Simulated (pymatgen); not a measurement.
# Diffraction lines of Mn₂Mo₃O₈

Mn₂Mo₃O₈ is hexagonal, space group P6₃mc (No. 186). This is a computed pattern, not a measured one: kinematic X-ray intensities for Cu Kα₁ radiation (1.5406 Å) from 5° to 50°, with B factors of 0.3 to 0.4 Å² and neutral spherical atoms. Lines under 1 % of the strongest are left out.

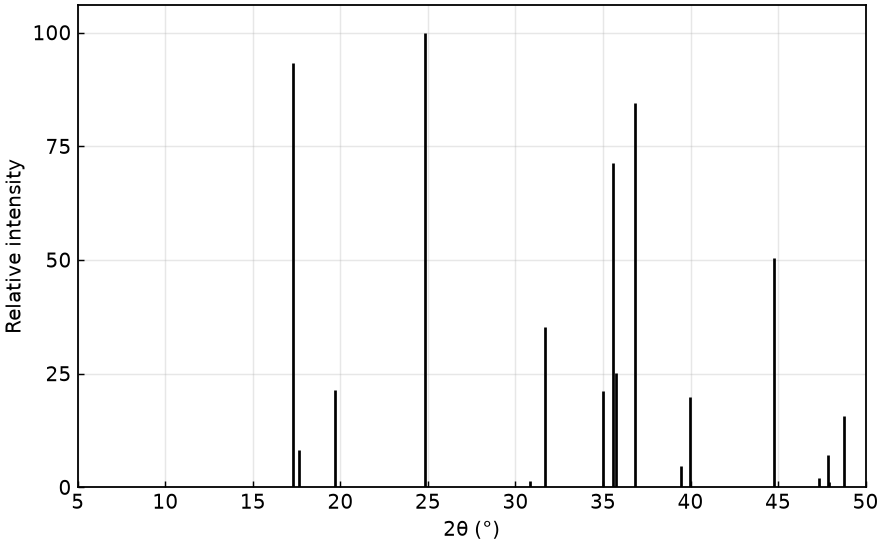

**(200) stands at 35.72° and (002) at 17.30°. What are a and c of this hexagonal cell?** (200) gives a = d√(4(h² + hk + k²)/3) = 2.512 × 2.309 = 5.80 Å; (002) gives c = 2d = 2 × 5.121 = 10.24 Å.

**What d belongs to the highest line, at 2θ = 24.81°?** d = λ / (2 sin θ) = 1.5406 / (2 × sin 12.405°) = 3.586 Å; the planes are (102).

**Where would the line at 44.76° stand with Mo Kα radiation (0.71073 Å)?** The spacing stays at 2.023 Å, so sin θ = 0.71073 / (2 × 2.023) = 0.1757 and 2θ = 20.2°.

Cost of the run (pymatgen, X-ray powder pattern, Mn2Mo3O8): 2.8 s of wall time on 1 thread of Arm Neoverse N1, shared host.
